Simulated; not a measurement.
## CH3BSSi: geometry relaxation (part 1 of 2)

The run: geometry relaxation of CH3BSSi, SMILES B[Si]#CS. Method and program: RKS PBE0-D4/def2-TZVP.

Figures and captions count atoms from 1; the log counts them from 0 in places.

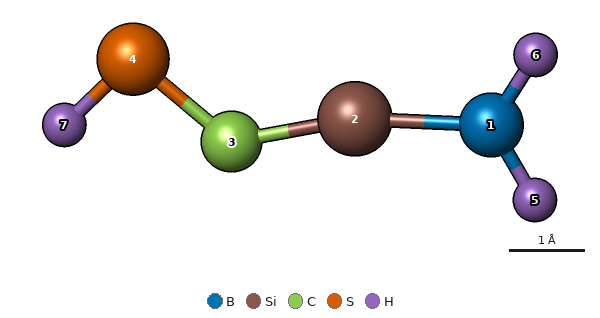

*The input geometry (ball-and-stick view, seen at a tilt; atoms are numbered from 1 in the order of the input).*

## Input file
```yaml
crystal:
  periodic: [false, false, false]
  atoms:
    - {symbol: B, position_ang: [-1.080280, 1.782930, 0.493380]}
    - {symbol: Si, position_ang: [-0.141490, 0.223360, 0.056830]}
    - {symbol: C, position_ang: [0.773980, -1.048670, -0.697350]}
    - {symbol: S, position_ang: [1.294640, -2.537060, 0.000010]}
    - {symbol: H, position_ang: [-1.236430, 2.618250, -0.320850]}
    - {symbol: H, position_ang: [-1.534780, 1.949660, 1.566440]}
    - {symbol: H, position_ang: [1.924370, -2.988460, -1.098460]}
basis:
  gaussian: {orbitals: def2-TZVP}
hamiltonian: {xc: pbe0, dispersion: d4}
relax: {f_tol: 0.005, max_steps: 200}
```

Launch command:
```bash
dft run in.yaml --threads 2 --pin off --events-out ev --progress --plain --max-ram 4352MiB
```

## What the program printed
```
Functional definition: PBE0
  name "PBE0"
  cite "Adamo & Barone, J. Chem. Phys. 110, 6158 (1999) doi:10.1063/1.478522"
  cite "Perdew, Burke & Ernzerhof, Phys. Rev. Lett. 77, 3865 (1996) doi:10.1103/PhysRevLett.77.3865"
  parent pbe
  parameter a = 0.25
  parameter kappa = 0.804
  parameter beta = 0.06672455060314922
  exchange = (1 - a)*pbe_x(kappa = kappa, mu = beta*pi^2/3) + a*exact_x
  correlation = pbe_c(beta = beta)
1020 factors; their error is unknown
mean field evaluation 1: about -20454.7972 eV, gradient 5.0e1 eV
mean field evaluation 2: about -20446.3185 eV, gradient 7.0e1 eV
mean field evaluation 4: about -20461.2792 eV, gradient 1.6e1 eV
mean field evaluation 8: about -20462.2542 eV, gradient 9.1e-2 eV
mean field evaluation 16: about -20462.3082 eV, gradient 3.6e-5 eV
mean field -20462.30821942 eV, -751.9759572130 hartree, gradient 3.6e-5 eV, S^2 0.000000; 0 other end points of the search recorded, 0 dependent functions left out
the calculation of the forces begins
reference -20462.30825112 eV, -751.9759583781 hartree; 22, 22 occupied and 132, 132 virtual orbitals, 1020 factors
relax step   1: F+E_penalty+E_count = -20462.44647415 eV  Δ(F+E_penalty+E_count) = +0.000e0 eV  max|allowed force component| = 1.944e0 eV/Å  Δτ_max = 0.0000 Å  (29 SCF iters, accepted)
these checks for a lower state are left out or cut short: starts, cluster_reference, orbital_swaps, neighbouring_geometries, increment
1020 factors; their error is unknown
mean field -20462.47201982 eV, -751.9819767668 hartree, gradient 1.5e-5 eV, S^2 0.000000; 0 other end points of the search recorded, 0 dependent functions left out
[... from here on the field's lines of each further geometry are left out, up to the last ...]
relax step   2: F+E_penalty+E_count = -20462.61029312 eV  Δ(F+E_penalty+E_count) = -1.638e-1 eV  max|allowed force component| = 1.383e0 eV/Å  Δτ_max = 0.0880 Å  (34 SCF iters, accepted)
relax step   3: F+E_penalty+E_count = -20462.73532243 eV  Δ(F+E_penalty+E_count) = -1.250e-1 eV  max|allowed force component| = 8.783e-1 eV/Å  Δτ_max = 0.1936 Å  (39 SCF iters, accepted)
relax step   4: F+E_penalty+E_count = -20462.82235664 eV  Δ(F+E_penalty+E_count) = -8.703e-2 eV  max|allowed force component| = 3.180e-1 eV/Å  Δτ_max = 0.2000 Å  (38 SCF iters, accepted)
relax step   5: F+E_penalty+E_count = -20462.83749686 eV  Δ(F+E_penalty+E_count) = -1.514e-2 eV  max|allowed force component| = 4.486e-1 eV/Å  Δτ_max = 0.2000 Å  (38 SCF iters, accepted)
relax step   6: F+E_penalty+E_count = -20462.84749502 eV  Δ(F+E_penalty+E_count) = -9.998e-3 eV  max|allowed force component| = 5.425e-1 eV/Å  Δτ_max = 0.1087 Å  (34 SCF iters, accepted)
relax step   7: F+E_penalty+E_count = -20462.85668205 eV  Δ(F+E_penalty+E_count) = -9.187e-3 eV  max|allowed force component| = 7.403e-2 eV/Å  Δτ_max = 0.0279 Å  (34 SCF iters, accepted)
relax step   8: F+E_penalty+E_count = -20462.85777058 eV  Δ(F+E_penalty+E_count) = -1.089e-3 eV  max|allowed force component| = 4.087e-2 eV/Å  Δτ_max = 0.0211 Å  (34 SCF iters, accepted)
relax step   9: F+E_penalty+E_count = -20462.85854968 eV  Δ(F+E_penalty+E_count) = -7.791e-4 eV  max|allowed force component| = 4.755e-2 eV/Å  Δτ_max = 0.0328 Å  (34 SCF iters, accepted)
relax step  10: F+E_penalty+E_count = -20462.85854599 eV  Δ(F+E_penalty+E_count) = +3.689e-6 eV  max|allowed force component| = 3.624e-2 eV/Å  Δτ_max = 0.0093 Å  (34 SCF iters, rejected (line search))
relax step  11: F+E_penalty+E_count = -20462.85871293 eV  Δ(F+E_penalty+E_count) = -1.632e-4 eV  max|allowed force component| = 2.789e-2 eV/Å  Δτ_max = 0.0046 Å  (35 SCF iters, accepted)
relax step  12: F+E_penalty+E_count = -20462.85906198 eV  Δ(F+E_penalty+E_count) = -3.491e-4 eV  max|allowed force component| = 5.403e-2 eV/Å  Δτ_max = 0.0164 Å  (34 SCF iters, accepted)
relax step  13: F+E_penalty+E_count = -20462.86717300 eV  Δ(F+E_penalty+E_count) = -8.111e-3 eV  max|allowed force component| = 3.553e-1 eV/Å  Δτ_max = 0.1463 Å  (34 SCF iters, accepted)
relax step  14: F+E_penalty+E_count = -20462.89666745 eV  Δ(F+E_penalty+E_count) = -2.949e-2 eV  max|allowed force component| = 6.589e-1 eV/Å  Δτ_max = 0.1958 Å  (37 SCF iters, accepted)
relax step  15: F+E_penalty+E_count = -20462.94694659 eV  Δ(F+E_penalty+E_count) = -5.028e-2 eV  max|allowed force component| = 6.982e-1 eV/Å  Δτ_max = 0.1913 Å  (39 SCF iters, accepted)
relax step  16: F+E_penalty+E_count = -20463.01679865 eV  Δ(F+E_penalty+E_count) = -6.985e-2 eV  max|allowed force component| = 4.093e-1 eV/Å  Δτ_max = 0.1941 Å  (40 SCF iters, accepted)
relax step  17: F+E_penalty+E_count = -20463.08567026 eV  Δ(F+E_penalty+E_count) = -6.887e-2 eV  max|allowed force component| = 3.871e-1 eV/Å  Δτ_max = 0.1980 Å  (39 SCF iters, accepted)
relax step  18: F+E_penalty+E_count = -20463.12964628 eV  Δ(F+E_penalty+E_count) = -4.398e-2 eV  max|allowed force component| = 5.717e-1 eV/Å  Δτ_max = 0.1970 Å  (40 SCF iters, accepted)
relax step  19: F+E_penalty+E_count = -20463.19433480 eV  Δ(F+E_penalty+E_count) = -6.469e-2 eV  max|allowed force component| = 5.305e-1 eV/Å  Δτ_max = 0.1931 Å  (40 SCF iters, accepted)
relax step  20: F+E_penalty+E_count = -20463.24246817 eV  Δ(F+E_penalty+E_count) = -4.813e-2 eV  max|allowed force component| = 6.429e-1 eV/Å  Δτ_max = 0.1954 Å  (39 SCF iters, accepted)
relax step  21: F+E_penalty+E_count = -20463.29906795 eV  Δ(F+E_penalty+E_count) = -5.660e-2 eV  max|allowed force component| = 3.939e-1 eV/Å  Δτ_max = 0.1969 Å  (40 SCF iters, accepted)
relax step  22: F+E_penalty+E_count = -20463.35486588 eV  Δ(F+E_penalty+E_count) = -5.580e-2 eV  max|allowed force component| = 3.284e-1 eV/Å  Δτ_max = 0.1930 Å  (39 SCF iters, accepted)
relax step  23: F+E_penalty+E_count = -20463.43679330 eV  Δ(F+E_penalty+E_count) = -8.193e-2 eV  max|allowed force component| = 4.498e-1 eV/Å  Δτ_max = 0.1951 Å  (41 SCF iters, accepted)
relax step  24: F+E_penalty+E_count = -20463.59637277 eV  Δ(F+E_penalty+E_count) = -1.596e-1 eV  max|allowed force component| = 4.961e-1 eV/Å  Δτ_max = 0.1935 Å  (39 SCF iters, accepted)
relax step  25: F+E_penalty+E_count = -20463.83248930 eV  Δ(F+E_penalty+E_count) = -2.361e-1 eV  max|allowed force component| = 7.728e-1 eV/Å  Δτ_max = 0.1932 Å  (39 SCF iters, accepted)
relax step  26: F+E_penalty+E_count = -20464.04191952 eV  Δ(F+E_penalty+E_count) = -2.094e-1 eV  max|allowed force component| = 1.106e0 eV/Å  Δτ_max = 0.1948 Å  (39 SCF iters, accepted)
relax step  27: F+E_penalty+E_count = -20464.21466851 eV  Δ(F+E_penalty+E_count) = -1.727e-1 eV  max|allowed force component| = 1.093e0 eV/Å  Δτ_max = 0.1930 Å  (39 SCF iters, accepted)
relax step  28: F+E_penalty+E_count = -20464.14483264 eV  Δ(F+E_penalty+E_count) = +6.984e-2 eV  max|allowed force component| = 1.388e0 eV/Å  Δτ_max = 0.1061 Å  (32 SCF iters, rejected (line search))
relax step  29: F+E_penalty+E_count = -20464.25982900 eV  Δ(F+E_penalty+E_count) = -4.516e-2 eV  max|allowed force component| = 1.546e-1 eV/Å  Δτ_max = 0.0513 Å  (33 SCF iters, accepted)
relax step  30: F+E_penalty+E_count = -20464.26330900 eV  Δ(F+E_penalty+E_count) = -3.480e-3 eV  max|allowed force component| = 8.325e-2 eV/Å  Δτ_max = 0.0256 Å  (32 SCF iters, accepted)
relax step  31: F+E_penalty+E_count = -20464.26395859 eV  Δ(F+E_penalty+E_count) = -6.496e-4 eV  max|allowed force component| = 9.426e-2 eV/Å  Δτ_max = 0.0294 Å  (32 SCF iters, accepted)
relax step  32: F+E_penalty+E_count = -20464.26483883 eV  Δ(F+E_penalty+E_count) = -8.802e-4 eV  max|allowed force component| = 1.838e-2 eV/Å  Δτ_max = 0.0128 Å  (34 SCF iters, accepted)
relax step  33: F+E_penalty+E_count = -20464.26497498 eV  Δ(F+E_penalty+E_count) = -1.361e-4 eV  max|allowed force component| = 1.038e-2 eV/Å  Δτ_max = 0.0042 Å  (35 SCF iters, accepted)
the calculation of the forces begins
reference -20464.09202517 eV, -752.0415108653 hartree; 22, 22 occupied and 132, 132 virtual orbitals, 1020 factors
relax step  34: F+E_penalty+E_count = -20464.26498865 eV  Δ(F+E_penalty+E_count) = -1.368e-5 eV  max|allowed force component| = 2.234e-3 eV/Å  Δτ_max = 0.0010 Å  (25 SCF iters, accepted)
```

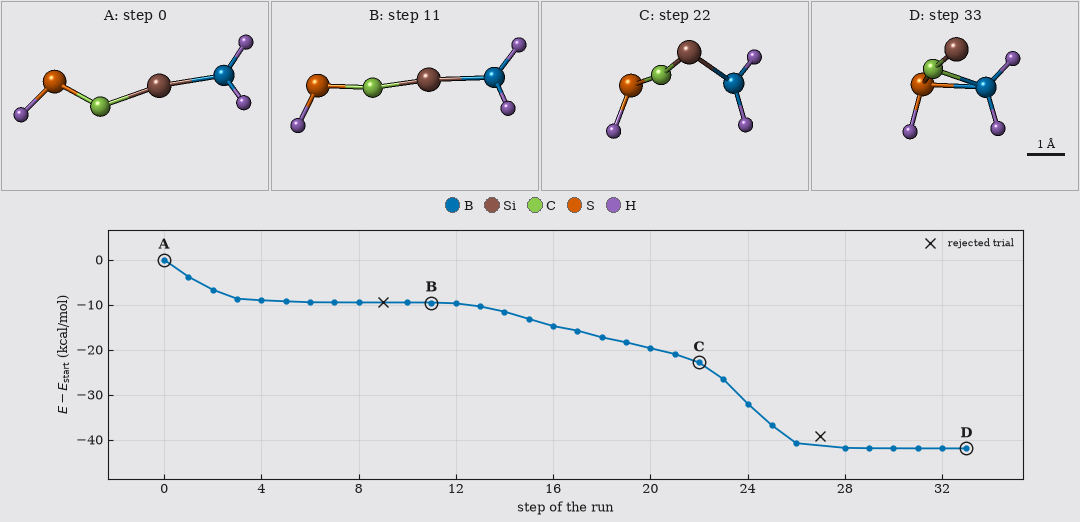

*Frames of the relaxation (ball-and-stick view, seen at a tilt) above the curves, on which the letters mark them (the first geometry is step 0 here and step 1 in the log).*

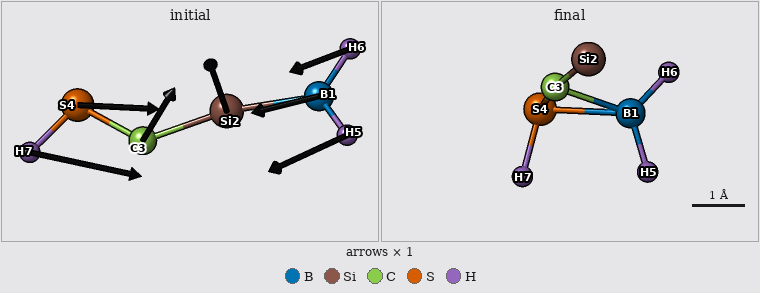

*Before (left) and after (right) the relaxation, at one scale (ball-and-stick view, seen at a tilt). The black arrows give the displacements, at true length.*

The energy falls by 41.9 kcal/mol in 33 geometry steps. The largest force component goes from 1.9 to 0.0022 eV/Å. The line search rejected the trial steps at points 9, 27 (counted from 0) and went back. H7 moves most after the best rigid fit: 2.24 Å. By element the largest moves are H 2.24 Å, Si 2.21 Å, S 1.61 Å, B 1.51 Å, C 1.40 Å. Among the contacts that change: B1–S4 4.954 → 1.990 Å, B1–C3 3.588 → 1.691 Å, B1–Si2 1.872 → 2.487 Å, Si2–C3 1.739 → 1.658 Å. New bonds form: B1–C3 (3.59 → 1.69 Å), B1–S4 (4.95 → 1.99 Å). Bonds break: B1–Si2 (1.87 → 2.49 Å). Among the angles that change: Si2–C3–S4 127.9° → 165.8°, C3–S4–H7 95.8° → 101.7°, H5–B1–H6 118.6° → 121.1°. (Atoms are counted from 1 in the order of the input.)

```
1020 factors; their error is unknown
mean field -20464.09199750 eV, -752.0415098482 hartree, gradient 1.9e-5 eV, S^2 0.000000; 1 other end points of the search recorded, 0 dependent functions left out
the calculation of the forces begins
reference -20464.09202517 eV, -752.0415108653 hartree; 22, 22 occupied and 132, 132 virtual orbitals, 1020 factors
Total energy: -20464.26501633 eV, -752.0478681732 hartree
Atom 0 at    -0.576882     0.446839     0.011134 Å, force    -0.000626     0.000501     0.000057 eV/Å
Atom 1 at     1.399908     1.156214     1.343823 Å, force    -0.001609    -0.000645    -0.000154 eV/Å
Atom 2 at     0.887891    -0.205201     0.547849 Å, force     0.002234    -0.000414    -0.000462 eV/Å
Atom 3 at    -0.012537    -1.454965    -0.149720 Å, force    -0.000441     0.001999     0.001357 eV/Å
Atom 4 at    -0.606048     0.961955    -1.069668 Å, force     0.000633    -0.000494     0.000326 eV/Å
Atom 5 at    -1.512434     0.515000     0.752803 Å, force     0.000091    -0.000406    -0.000137 eV/Å
Atom 6 at     0.420112    -1.419832    -1.436220 Å, force    -0.000283    -0.000541    -0.000988 eV/Å
Dipole moment:     0.138918    -0.290944    -0.168819 e Å
```

## Trajectory as extended XYZ (Å, eV, eV/Å), 29 of the 34 frames kept, from step=1 to step=34
```
7
Properties=species:S:1:pos:R:3:forces:R:3 step=1 energy=-20462.44647
B    -1.0803    1.7829    0.4934   -0.0965   0.2732  -0.1924
Si   -0.1415    0.2234    0.0568    0.9837  -1.4807  -0.6700
C     0.7740   -1.0487   -0.6974   -0.6402  -0.0523   1.9443
S     1.2946   -2.5371    0.0000   -0.4060   1.5411  -1.0607
H    -1.2364    2.6183   -0.3209    0.0396   0.2106  -0.3868
H    -1.5348    1.9497    1.5664   -0.0340  -0.1926   0.4034
H     1.9244   -2.9885   -1.0985    0.1534  -0.2993  -0.0379
7
Properties=species:S:1:pos:R:3:forces:R:3 step=2 energy=-20462.61029
B    -1.0944    1.7955    0.4794   -0.0531   0.2995  -0.0786
Si   -0.1593    0.2005    0.1300    0.6768  -0.9065  -0.6099
C     0.7479   -1.0404   -0.6137   -0.2716  -0.4055   1.3825
S     1.3315   -2.5302   -0.0350   -0.4058   1.1222  -0.6158
H    -1.2031    2.6191   -0.3730    0.0081  -0.0375  -0.0814
H    -1.5454    1.9545    1.5659   -0.0240  -0.0581   0.1092
H     1.9229   -2.9989   -1.1536    0.0696  -0.0140  -0.1060
7
Properties=species:S:1:pos:R:3:forces:R:3 step=3 energy=-20462.73532
B    -1.0570    1.8170    0.4654   -0.1902  -0.1088  -0.0804
Si   -0.1498    0.1516    0.2435   -0.3828   0.8783  -0.0531
C     0.7225   -1.0701   -0.4241   -0.0105  -0.2016   0.1549
S     1.2737   -2.5678   -0.0967    0.6021  -0.5684  -0.4300
H    -1.1962    2.5504   -0.4810    0.1597  -0.1644   0.3205
H    -1.5390    1.9851    1.5485    0.0429   0.1272  -0.1683
H     1.9458   -2.8662   -1.2556   -0.2211   0.0377   0.2564
7
Properties=species:S:1:pos:R:3:forces:R:3 step=5 energy=-20462.83750
B    -1.0887    1.8125    0.4395    0.0546   0.0326   0.0507
Si   -0.1659    0.1631    0.2431    0.0735  -0.0518  -0.0308
C     0.6752   -1.1835   -0.1567   -0.0738  -0.2414   0.0521
S     1.3416   -2.6815   -0.1414    0.2546   0.3195  -0.4486
H    -1.1738    2.5198   -0.5139    0.0302   0.0179   0.0107
H    -1.5264    2.0793    1.5143   -0.0739  -0.0253  -0.0511
H     1.9380   -2.7097   -1.3848   -0.2652  -0.0516   0.4171
7
Properties=species:S:1:pos:R:3:forces:R:3 step=6 energy=-20462.84750
B    -1.0817    1.8151    0.4443   -0.0483  -0.0259   0.0221
Si   -0.1597    0.1631    0.2468   -0.0553   0.0911  -0.0062
C     0.6669   -1.1842   -0.1698    0.1393  -0.1950   0.0923
S     1.4312   -2.6303   -0.1071    0.0226   0.0928  -0.5425
H    -1.1294    2.5398   -0.4999   -0.0078  -0.0184   0.0149
H    -1.5863    2.0538    1.4978    0.0597   0.0158  -0.0472
H     1.8589   -2.7572   -1.4120   -0.1102   0.0396   0.4665
7
Properties=species:S:1:pos:R:3:forces:R:3 step=7 energy=-20462.85668
B    -1.0866    1.8102    0.4412    0.0133  -0.0035   0.0351
Si   -0.1613    0.1618    0.2481    0.0350  -0.0369  -0.0372
C     0.6698   -1.1902   -0.1545   -0.0424   0.0352   0.0563
S     1.4138   -2.6421   -0.1255    0.0156  -0.0068  -0.0740
H    -1.1359    2.5310   -0.5039   -0.0077  -0.0016  -0.0234
H    -1.5710    2.0653    1.4980    0.0017  -0.0042  -0.0114
H     1.8712   -2.7360   -1.4035   -0.0155   0.0177   0.0545
```

Cost: the PBE0-D4/def2-TZVP relaxation behind this (7 atoms in its input) needed 1.8 min of wall time on 2 threads of Arm Neoverse V2. The host was shared, so the time is rough. The program was a development build.
